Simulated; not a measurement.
# The complex V_O-C_P in YPO4 (I4_1/amd) at charge +1

One charge state (+1) of a complex in YPO4 (I4_1/amd), run in a cell of 48 host atoms with 1 site emptied and C put on another atom's site.

Method: plane-wave PAW DFT, PBEsol; relaxation and single points of a defect supercell at fixed charge in a uniform background.

**1. The structure**

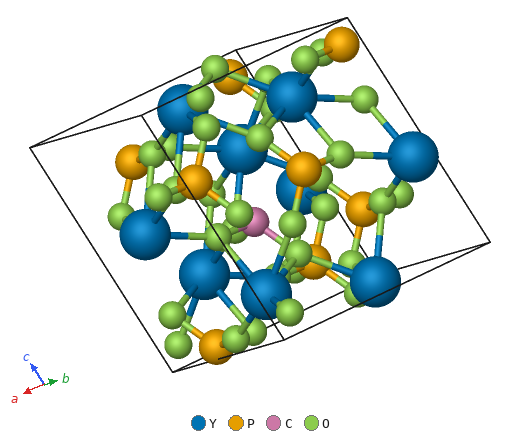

The starting structure, seen slightly off an axis (yttrium blue, phosphorus orange, carbon pink, oxygen green). Bonds to atoms that aren't drawn are left out. Some periodic images of atoms are drawn too.

The cell holds 47 atoms: 8 Y, 7 P, 1 C and 31 O. Its edges and angles: a = 9.138 Å, b = 9.138 Å, c = 9.746 Å, α = 57.8°, β = 57.8°, γ = 64.5°. It derives from YPO4 (space group I4_1/amd). Nearest the centre at fractional (0.792, 0.379, 0.208): C12 at 0.77 Å, O27 at 1.88 Å, O36 at 1.98 Å, O43 at 1.98 Å, Y7 at 2.59 Å, Y3 at 3.02 Å, O20 at 3.05 Å, O30 at 3.05 Å. The cell carries charge +1.

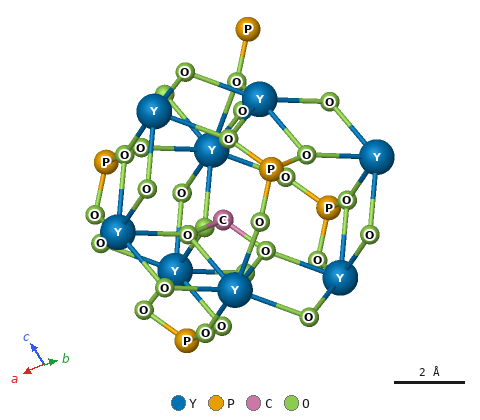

The atoms within 5 Å of the centre.

Structure file:

```xyz
47
Lattice="0.0000 6.8917 6.0014 6.8917 0.0000 6.0014 6.8917 6.8917 0.0000" Properties=species:S:1:pos:R:3 pbc="T T T"
Y     0.0000    0.0000    0.0000
Y     3.4458    3.4458    3.0007
Y     6.8917    6.8917    6.0014
Y    10.3375   10.3375    9.0021
Y    10.3375    6.8917    4.5010
Y     6.8917    3.4458    7.5017
Y     3.4458    6.8917    4.5010
Y     6.8917   10.3375    7.5017
P     6.8917    3.4458    4.5010
P    10.3375    6.8917    7.5017
P     6.8917   10.3375    4.5010
C     3.4458    6.8917    7.5017
P     3.4458    3.4458    0.0000
P     6.8917    6.8917    3.0007
P     3.4458    3.4458    6.0014
P     6.8917    6.8917    9.0021
O     6.8917    5.6828    2.0330
O    10.3375    9.1286    5.0337
O     6.8917    5.6828    8.0343
O     3.4458    9.1286    5.0337
O    11.5464    6.8917    6.5340
O     1.2089    3.4458    3.5333
O     8.1006   10.3375    9.5347
O     5.6828    3.4458    3.5333
O     9.1286    6.8917    6.5340
O    12.5744   10.3375    9.5347
O     2.2369    6.8917    6.5340
O    10.3375    4.6547    5.0337
O     6.8917    8.1006    2.0330
O     3.4458    4.6547    5.0337
O     6.8917    8.1006    8.0343
O     9.1286    3.4458    6.9691
O     5.6828    6.8917    3.9684
O     9.1286   10.3375    6.9691
O     5.6828    6.8917    9.9698
O     3.4458    1.2089    2.4680
O     6.8917    4.6547    5.4687
O    10.3375    8.1006    8.4694
O     6.8917   11.5464    5.4687
O     6.8917    2.2369    5.4687
O     3.4458    5.6828    2.4680
O     6.8917    9.1286    5.4687
O    10.3375   12.5744    8.4694
O     8.1006    6.8917    3.9684
O     4.6547    3.4458    6.9691
O     8.1006    6.8917    9.9698
O     4.6547   10.3375    6.9691
```

Screening for the image-charge correction: ε∞ = (3.21, 3.21, 3.63), ε0 = (8.66, 8.66, 9.87), computed on the host (DFPT, PBEsol).

The cell's shortest repeat is 9.1 Å.

The total moment is held at 2 μB.

**2. Relaxing the atoms, PBEsol**

Random displacements of about 0.05 Å break the site symmetry at the start, so that the relaxation can reach a distorted minimum if there is one. Forces are taken at the zone centre alone. The cell holds 1 electron fewer than the neutral one, with a uniform background that keeps it neutral on the whole. The moment is locked at 2 μB to get this spin state; other moments, where tried, are runs of their own.

File qp1_M2.relax/input.yaml:

```yaml
crystal:
  lattice:
    - [0.0, 6.89167327, 6.00136869]
    - [6.89167327, 0.0, 6.00136869]
    - [6.89167327, 6.89167327, 0.0]
  atoms:
    - { symbol: "Y", position: [0.0, 0.0, 0.0] }
    - { symbol: "Y", position: [0.25, 0.25, 0.25] }
    - { symbol: "Y", position: [0.5, 0.5, 0.5] }
    - { symbol: "Y", position: [0.75, 0.75, 0.75] }
    - { symbol: "Y", position: [0.125, 0.625, 0.875] }
    - { symbol: "Y", position: [0.375, 0.875, 0.125] }
    - { symbol: "Y", position: [0.625, 0.125, 0.375] }
    - { symbol: "Y", position: [0.875, 0.375, 0.625] }
    - { symbol: P, position: [0.125, 0.625, 0.375] }
    - { symbol: P, position: [0.375, 0.875, 0.625] }
    - { symbol: P, position: [0.625, 0.125, 0.875] }
    - { symbol: P, position: [0.875, 0.375, 0.125] }
    - { symbol: P, position: [0.0, 0.0, 0.5] }
    - { symbol: P, position: [0.25, 0.25, 0.75] }
    - { symbol: P, position: [0.5, 0.5, 0.0] }
    - { symbol: P, position: [0.75, 0.75, 0.25] }
    - { symbol: O, position: [0.0816684, 0.25708385, 0.74291615] }
    - { symbol: O, position: [0.3316684, 0.50708385, 0.99291615] }
    - { symbol: O, position: [0.5816684, 0.75708385, 0.24291615] }
    - { symbol: O, position: [0.8316684, 0.00708385, 0.49291615] }
    - { symbol: O, position: [0.2066684, 0.88208385, 0.7933316] }
    - { symbol: O, position: [0.4566684, 0.13208385, 0.0433316] }
    - { symbol: O, position: [0.7066684, 0.38208385, 0.2933316] }
    - { symbol: O, position: [0.9566684, 0.63208385, 0.5433316] }
    - { symbol: O, position: [0.13208385, 0.4566684, 0.36791615] }
    - { symbol: O, position: [0.38208385, 0.7066684, 0.61791615] }
    - { symbol: O, position: [0.63208385, 0.9566684, 0.86791615] }
    - { symbol: O, position: [0.88208385, 0.2066684, 0.11791615] }
    - { symbol: O, position: [0.00708385, 0.8316684, 0.6683316] }
    - { symbol: O, position: [0.25708385, 0.0816684, 0.9183316] }
    - { symbol: O, position: [0.50708385, 0.3316684, 0.1683316] }
    - { symbol: O, position: [0.75708385, 0.5816684, 0.4183316] }
    - { symbol: O, position: [0.1683316, 0.99291615, 0.3316684] }
    - { symbol: O, position: [0.4183316, 0.24291615, 0.5816684] }
    - { symbol: O, position: [0.6683316, 0.49291615, 0.8316684] }
    - { symbol: O, position: [0.9183316, 0.74291615, 0.0816684] }
    - { symbol: O, position: [0.0433316, 0.36791615, 0.13208385] }
    - { symbol: O, position: [0.2933316, 0.61791615, 0.38208385] }
    - { symbol: O, position: [0.5433316, 0.86791615, 0.63208385] }
    - { symbol: O, position: [0.7933316, 0.11791615, 0.88208385] }
    - { symbol: O, position: [0.11791615, 0.7933316, 0.2066684] }
    - { symbol: O, position: [0.36791615, 0.0433316, 0.4566684] }
    - { symbol: O, position: [0.61791615, 0.2933316, 0.7066684] }
    - { symbol: O, position: [0.86791615, 0.5433316, 0.9566684] }
    - { symbol: O, position: [0.24291615, 0.4183316, 0.75708385] }
    - { symbol: O, position: [0.49291615, 0.6683316, 0.00708385] }
    - { symbol: O, position: [0.74291615, 0.9183316, 0.25708385] }
    - { symbol: O, position: [0.99291615, 0.1683316, 0.50708385] }
  supercell: [1, 1, 1]
  defects: [{ vacancy: 22 }, { substitution: { at: 11, symbol: C } }]
total_charge: 1
basis:
  ecutwfc: 420
  xc_grid: 2
hamiltonian:
  xc: pbesol
kpoints:
  mp_grid: { grid: [1, 1, 1] }
magnetization:
  spin_polarized: true
  initial_magnetization: 2
  spin_locking: { lock_magnetization: hard }
scf:
  occupations: { method: fixed }
  max_iter: 60
output:
  forces: true
  charged_corrections:
    epsilon: [3.21, 3.21, 3.63]
    static_epsilon: [8.66, 8.66, 9.87]
    defect_position: [0.791602, 0.378926, 0.208398]
relax:
  f_tol: 0.02
  max_steps: 80
  random_displacement: { amplitude: 0.05, seed: 9407 }
checkpoint:
  write: "../qp1_M2.relax.run"
  compress: false
  write_wavefunctions: true
  write_every: 100000
```

Launch:

```
$ dft run input.yaml --threads 2 --pin off --max-ram 3768MiB --backend cpu --events-out ev --progress --plain --runs-dir out
```

Numbers of over 12 decimals in the logs are rounded to 6 here.

Output:

```text
[... repeated set-up lines and file paths are left out, and long positions are rounded to six places ...]
Engine: dft, aarch64-unknown-linux-gnu
Pseudopotentials: kind: paw
Pseudopotential: Y, paw, valence charge 11, recommended cutoff 420 eV (normal), Y.paw
Pseudopotential: P, paw, valence charge 5, recommended cutoff 420 eV (normal), P.paw
Pseudopotential: C, paw, valence charge 4, recommended cutoff 420 eV (normal), C.paw
Pseudopotential: O, paw, valence charge 6, recommended cutoff 420 eV (normal), O.paw
Functional definition: PBEsol
  exchange = pbesol_x
  correlation = pbesol_c
Crystal: 47 atoms, lattice volume = 570.072 Å³
Basis set: ecut = 420 eV, 11153 PW (Γ), exchange–correlation on 128×128×144 points (8 copies of the dense FFT grid, shifted against one another)
Bands: 204, of which v1, the nominal top of the filled ones, is band 156 counted from 1 (155 counted from 0)
Symmetry: 1 space group operations
k-points: 1
Non-local potential: Y, projectors of the file, l = 0: 3, l = 1: 2, l = 2: 2, l = 3: 1
Non-local potential: P, projectors of the file, l = 0: 2, l = 1: 2, l = 2: 2
Non-local potential: C, projectors of the file, l = 0: 2, l = 1: 2, l = 2: 1
Non-local potential: O, projectors of the file, l = 0: 2, l = 1: 2, l = 2: 1
PAW form: soft (Blöchl's): semilocal exchange-correlation on the pseudo side does not see the compensation charge
PAW frozen core: Y, regenerated for the run's functional, and the local potential with it (the file was generated under x = pbe(κ = 0.804, μ = 0.219515), c = pbe(β = 0.066725))
PAW frozen core: P, regenerated for the run's functional, and the local potential with it (the file was generated under x = pbe(κ = 0.804, μ = 0.219515), c = pbe(β = 0.066725))
PAW frozen core: C, regenerated for the run's functional, and the local potential with it (the file was generated under x = pbe(κ = 0.804, μ = 0.219515), c = pbe(β = 0.066725))
PAW frozen core: O, regenerated for the run's functional, and the local potential with it (the file was generated under x = pbe(κ = 0.804, μ = 0.219515), c = pbe(β = 0.066725))
PAW one-centre angular grid: Y, 590 points (default); XC on 64 Gauss nodes
PAW one-centre angular grid: P, 110 points (default); XC on 64 Gauss nodes
PAW one-centre angular grid: C, 110 points (default); XC on 64 Gauss nodes
PAW one-centre angular grid: O, 110 points (default); XC on 64 Gauss nodes
Initial density: superposition of atomic densities (chi_scale 0.1, normalization cell, long waves kept (reshape's long-wave potential 0.09 eV rms))
Starting moments: Σ|m| = 2 μB on 47 of 47 sites
Initial wavefunctions: pseudopotential atomic-orbital guess
Functional: x = pbesol(κ = 0.804, μ = 0.123457), c = pbesol(β = 0.046)
SCF iter   1: F=—  HF=-53258.816908 eV  |F-HF|=—  |Δ(HF+E_count)|=         —  Δρ=4.97e-2 (↑4.34e-2 ↓4.97e-2)  dr2=6.99e1  dr2_m=5.68e-1  M=2.000 μB ∫|m|=2.067 μB  β_m=0.30  ethr=3.10e-3  ⟨swp⟩=6.0  Hψ=1230  notcnv=0  defer=86
preconditioner: auto → Resta (q_TF=auto, 2.468 Å⁻¹)  ε∞=3.8  [insulator: Δε(μ)=0.499 eV  Ē_g=15.992 eV  n_scr=152 (ndim 8)  ℏωp=26.8 eV  f_vac=0.000  ε∞_Penn≈3.8]
spin=Collinear: Resta preconditioning applied to the charge; magnetization (m = ρ↑ − ρ↓) channel mixes plain (no charge-response kernel on spin).
SCF iter   2: F=—  HF=-53245.337788 eV  |F-HF|=—  |Δ(HF+E_count)|=    1.35e1  Δρ=2.88e-2 (↑2.72e-2 ↓2.88e-2)  dr2=2.38e1  dr2_m=3.42e-1  M=2.000 μB ∫|m|=2.058 μB  β_m=0.48  ethr=3.10e-3  ⟨swp⟩=3.0  Hψ=677  notcnv=0  defer=90
SCF iter   3: F=—  HF=-53239.010165 eV  |F-HF|=—  |Δ(HF+E_count)|=    6.33e0  Δρ=1.60e-2 (↑9.86e-3 ↓1.60e-2)  dr2=3.51e0  dr2_m=1.94e-1  M=2.000 μB ∫|m|=2.127 μB  β_m=0.52  ethr=3.10e-3  ⟨swp⟩=3.5  Hψ=730  notcnv=0  defer=91
SCF iter   4: F=—  HF=-53238.862985 eV  |F-HF|=—  |Δ(HF+E_count)|=   1.47e-1  Δρ=1.58e-2 (↑6.52e-3 ↓1.58e-2)  dr2=2.89e0  dr2_m=1.70e-1  M=2.000 μB ∫|m|=2.103 μB  β_m=0.44  ethr=1.12e-3  ⟨swp⟩=4.0  Hψ=624  notcnv=0  defer=92
SCF iter   5: F=—  HF=-53238.533266 eV  |F-HF|=—  |Δ(HF+E_count)|=   3.30e-1  Δρ=5.05e-3 (↑2.51e-3 ↓5.05e-3)  dr2=3.26e-1  dr2_m=2.05e-2  M=2.000 μB ∫|m|=2.112 μB  β_m=0.51  ethr=9.27e-4  ⟨swp⟩=3.0  Hψ=564  notcnv=0  defer=92
SCF iter   6: F=—  HF=-53238.546609 eV  |F-HF|=—  |Δ(HF+E_count)|=   1.33e-2  Δρ=5.19e-3 (↑2.00e-3 ↓5.19e-3)  dr2=3.07e-1  dr2_m=1.97e-2  M=2.000 μB ∫|m|=2.115 μB  β_m=0.45  ethr=1.05e-4  ⟨swp⟩=3.5  Hψ=563  notcnv=0  defer=92
SCF iter   7: F=—  HF=-53238.534523 eV  |F-HF|=—  |Δ(HF+E_count)|=   1.21e-2  Δρ=1.64e-3 (↑9.30e-4 ↓1.64e-3)  dr2=3.98e-2  dr2_m=1.32e-3  M=2.000 μB ∫|m|=2.117 μB  β_m=0.49  ethr=9.84e-5  ⟨swp⟩=2.0  Hψ=555  notcnv=0  defer=92
SCF iter   8: F=—  HF=-53238.539291 eV  |F-HF|=—  |Δ(HF+E_count)|=   4.77e-3  Δρ=1.28e-3 (↑4.36e-4 ↓1.28e-3)  dr2=1.67e-2  dr2_m=1.62e-3  M=2.000 μB ∫|m|=2.118 μB  β_m=0.43  ethr=1.28e-5  ⟨swp⟩=3.0  Hψ=548  notcnv=0  defer=92
SCF iter   9: F=—  HF=-53238.540030 eV  |F-HF|=—  |Δ(HF+E_count)|=   7.39e-4  Δρ=3.14e-4 (↑2.62e-4 ↓3.14e-4)  dr2=1.24e-3  dr2_m=7.69e-5  M=2.000 μB ∫|m|=2.119 μB  β_m=0.57  ethr=5.36e-6  ⟨swp⟩=2.0  Hψ=516  notcnv=0  defer=92
[...]
relax step   3: F+E_penalty+E_count = -53241.91314951 eV  Δ(F+E_penalty+E_count) = -9.805e-1 eV  max|allowed force component| = 1.620e0 eV/Å  Δτ_max = 0.1609 Å  (10 SCF iters, dr2 threshold 1.00e-4 eV, accepted)
relax step   4: F+E_penalty+E_count = -53242.05579950 eV  Δ(F+E_penalty+E_count) = -1.426e-1 eV  max|allowed force component| = 1.931e0 eV/Å  Δτ_max = 0.1608 Å  (8 SCF iters, dr2 threshold 1.00e-4 eV, accepted)
relax step   5: F+E_penalty+E_count = -53242.14352717 eV  Δ(F+E_penalty+E_count) = -8.773e-2 eV  max|allowed force component| = 2.355e-1 eV/Å  Δτ_max = 0.0576 Å  (8 SCF iters, dr2 threshold 1.00e-4 eV, accepted)
relax step   6: F+E_penalty+E_count = -53242.15181288 eV  Δ(F+E_penalty+E_count) = -8.286e-3 eV  max|allowed force component| = 6.772e-2 eV/Å  Δτ_max = 0.0342 Å  (9 SCF iters, dr2 threshold 3.47e-6 eV, accepted)
relax step   7: F+E_penalty+E_count = -53242.15240426 eV  Δ(F+E_penalty+E_count) = -5.914e-4 eV  max|allowed force component| = 3.144e-2 eV/Å  Δτ_max = 0.0041 Å  (9 SCF iters, accepted)
[...]
relax step   8: F+E_penalty+E_count = -53242.15248368 eV  Δ(F+E_penalty+E_count) = -7.943e-5 eV  max|allowed force component| = 9.089e-3 eV/Å  Δτ_max = 0.0036 Å  (7 SCF iters, accepted)
NSCF: frozen V_eff on 1 k-points
the band table was solved once a step of the walk had ended and its energy, with any forces and stress, was formed, with the checks that follow a solve (2035 applications of the Hamiltonian). They found nothing against the state; [...]
SCF converged after 7 iterations
Stability checked in part: among states of this total moment the steps that led to this state did not find it unstable. No probe was made; neither looks for a lower state of another moment (fixed_total_moment; see scf.lower_state_search)
Magnetization: 2.0000 μB (157.0000 up, 155.0000 down)
Absolute magnetization: 2.0704 μB (∫|ρ↑−ρ↓|, with the PAW one-centre terms)
Spin contamination: 0.0032 ħ² per cell (⟨S²⟩ above its minimum at these occupations)
Per-site moments (μB) at R_I (Å): [(0.00408274, 0.936997), (0.00129875, 0.946432), (0.015269, 0.919492), [... 44 left out ...]
Free energy (F): -53242.152484 eV
Harris-Foulkes:  -53242.152484 eV  (|F-HF|=5.36e-9)
Internal energy: -53242.152484 eV  (E = F + TS)
E sigma→0 (E₀):  -53242.152484 eV
Fermi energy:    8.055008 (↑ 9.600877, ↓ 6.227432) eV
--- Per-component energies (eV) ---
  E_band       = -1293.120978
  E_kinetic    = 8545.725949
  E_local      = -17113.253084  (includes V_loc(G=0)·N_el)
  E_nonlocal   = 2144.920344
  E_hartree    = 5870.477829
  E_xc         = -4128.024863
  E_vxc        = -4995.093676  (∫ρ·V_xc dr)
  E_paw        = -30894.312894  (= ΣΔE_a)
  E_vpaw       = -1616.452521  (= ΣTr[D̂ρ^β])
  E_aug_tail   = 0.077686  (compensation charges beyond the density's cutoff)
  E_ewald      = -17670.391331
  E_core_change = 2.627880  (= ΣΔE_core)
  E_smearing   = -0.000000  (= −TS)
  E_closure    = 0.000000  (closes the sum)
  E_deformation_potential = 16.035314  (in the stress; not in F)
  Σ components = -53242.152484   (vs F -53242.152484, Δ=0.00e0)
--- Forces (eV/Å), atoms counted from 1 ---
  atom   1  Y     -0.00340112    -0.00024766    -0.00161595
  atom   2  Y      0.00049045     0.00022565    -0.00009288
  atom   3  Y      0.00303676     0.00020757    -0.00311387
  [... 3 atoms left out ...]
  atom   7  Y     -0.00295634     0.00021116     0.00859133
  [... 4 atoms left out ...]
  atom  12  C      0.00402324    -0.00012141    -0.00908960
  [... 6 atoms left out ...]
  atom  19  O      0.00079121    -0.00186190    -0.00029283
  atom  20  O      0.00067486     0.00199444     0.00022147
  [... 6 atoms left out ...]
  atom  27  O     -0.00208052    -0.00069185    -0.00300568
  [... 2 atoms left out ...]
  atom  30  O      0.00081346    -0.00279884    -0.00008498
  atom  31  O      0.00105414     0.00185478     0.00054907
  [... 4 atoms left out ...]
  atom  36  O      0.00248670    -0.00324562     0.00276892
  [... 6 atoms left out ...]
  atom  43  O      0.00284082     0.00281779     0.00226771
  [... 4 atoms left out ...]
  max |Σ_I F_I| component: 7.85e-5 eV/Å
--- Charged-cell corrections in eV (Makov–Payne, q = +1.000 e, ε = [8.660, 8.660, 9.870]) ---
  F (periodic)     = -53242.152484  (uncorrected; the corrections below are reported, never added to it)
  E_corr1          = +0.277225  (monopole, q²α_M/2ε̄L, of the cell on which ε is isotropic)
  F Makov-Payne    = -53241.875259  (F + E_corr1; no measured alignment; for a localised charge, not one spread in a band: unchecked)
  no potential alignment in this run, which stands beside a crystal: run the host's input off dft write-host-input, and read the two finished runs by dft place-levels (neither reads a slab, a wire or a sheet, whose cell leaves a vacuum)
--- Band table (eV) ---
  k-point 0 ↑: bands = ["-33.4318", "-33.4254", "-33.3442", "-33.3266", [... 196 left out ...] "15.9164", "15.9167", "15.9585", "16.0527"]
  k-point 0 ↓: bands = ["-33.4091", "-33.4018", "-33.3399", "-33.3251", [... 196 left out ...] "15.9425", "15.9712", "15.9743", "16.0782"]
--- Relaxed structure (8 steps of the walk, 8 accepted, 0 SCFs on fresh bases) ---
  F+E_penalty+E_count = -53242.15248368 eV   max|allowed force component| = 9.089e-3 eV/Å
  atoms:
    - { symbol: Y, position: [0.003242, -0.000350, -0.003293] }
    - { symbol: Y, position: [0.246679, 0.248689, 0.253219] }
    - { symbol: Y, position: [0.493292, 0.505829, 0.506651] }
    [... 3 atoms left out ...]
    - { symbol: Y, position: [0.629037, 0.123115, 0.370908] }
    [... 4 atoms left out ...]
    - { symbol: C, position: [0.895436, 0.368865, 0.104525] }
    [... 6 atoms left out ...]
    - { symbol: O, position: [0.583548, 0.751179, 0.242012] }
    - { symbol: O, position: [0.827944, 0.012449, 0.493221] }
    [... 6 atoms left out ...]
    - { symbol: O, position: [0.884508, 0.220591, 0.115471] }
    [... 2 atoms left out ...]
    - { symbol: O, position: [0.506743, 0.333670, 0.171994] }
    - { symbol: O, position: [0.757923, 0.576784, 0.416406] }
    [... 4 atoms left out ...]
    - { symbol: O, position: [0.028329, 0.358343, 0.132944] }
    [... 6 atoms left out ...]
    - { symbol: O, position: [0.867037, 0.519643, 0.971613] }
    [... 4 atoms left out ...]
```

Elapsed: 1.7 min, on 2 threads of Arm Neoverse V2, shared host; peak memory 1.1 GiB.

Step by step:

```csv
step,energy less that of the first step (eV),largest force component (eV/Å)
1,0.0000,4.2534
2,-2.3899,3.1036
3,-3.3705,1.6196
4,-3.5131,1.9309
5,-3.6008,0.2355
6,-3.6091,0.0677
7,-3.6097,0.0314
8,-3.6098,0.0091
```

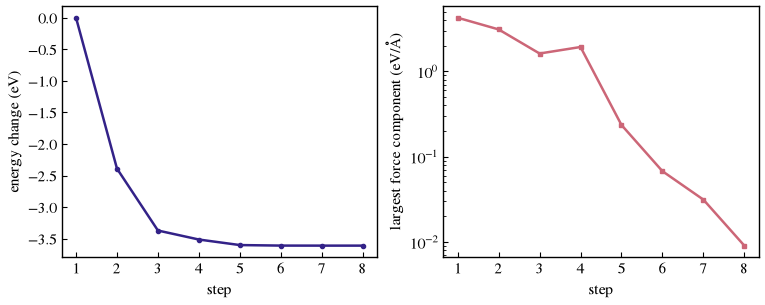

Energy and largest force along the relaxation.

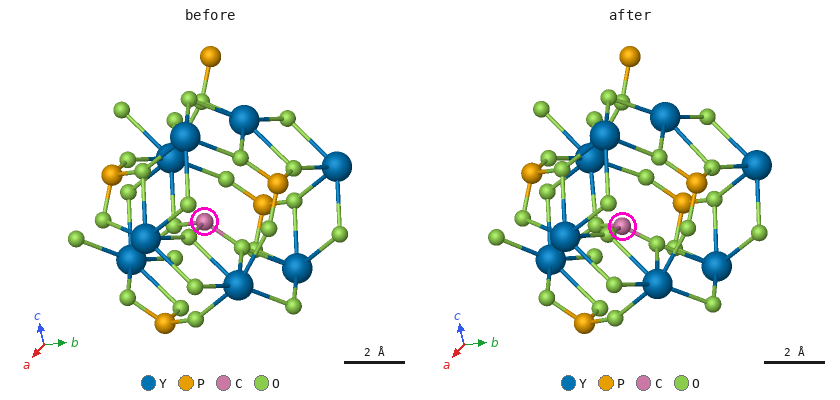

Before and after: the atoms that start within 5 Å of the centre. C12, which moves most, is ringed if it is among them.

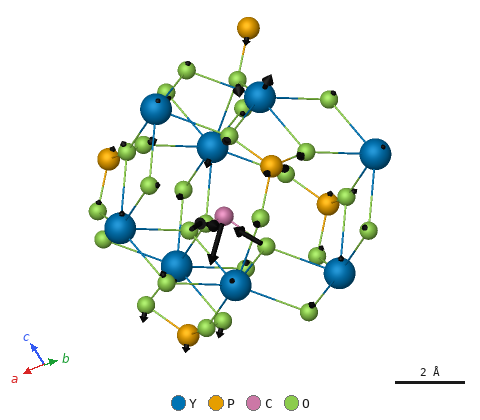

Displacements in the relaxation from the typed sites near the centre, exaggerated, the mean shift taken out; the longest in the cell stands for 0.20 Å.

The atoms that moved most (Å, from the sites as typed, ahead of the random displacement, the mean shift of all atoms taken out):

```csv
atom,dx,dy,dz,length
C12,-0.181,0.000,0.091,0.203
O43,-0.058,0.097,-0.142,0.182
O36,-0.058,-0.097,-0.142,0.181
O27,0.081,0.000,0.104,0.132
Y3,0.088,0.000,0.000,0.088
O33,-0.006,0.000,0.077,0.077
O30,0.041,0.023,0.016,0.050
O20,0.041,-0.023,0.015,0.050
```

The largest force component ends at 0.0091 eV/Å, within the tolerance of 0.02 eV/Å. The energy fell by 3.61 eV, counted from the randomly displaced start.

The atoms nearest to the centre after the run:

```csv
atom,distance (Å)
C12,0.966
O27,1.776
O36,1.832
O43,1.832
Y7,2.592
O20,3.023
O30,3.024
Y3,3.105
```

(Continued in part 2 of 2.)

[Logs are printed without paths, hosts, clocks, repeated set-up lines and the standing remarks that a program may print on its own settings, such as how far it seeks lower states.]

[Hosts, paths, dates, database ids (printed as entryN), source tags and the programs' standing remarks are cut or masked in the printed files.]

[A defect's name tells the site on which it was built; relaxed atoms can leave that site.]

[For some hosts the program warned that the k-mesh of the response run may be too coarse for force constants and the static dielectric constant; such warnings are not shown here.]
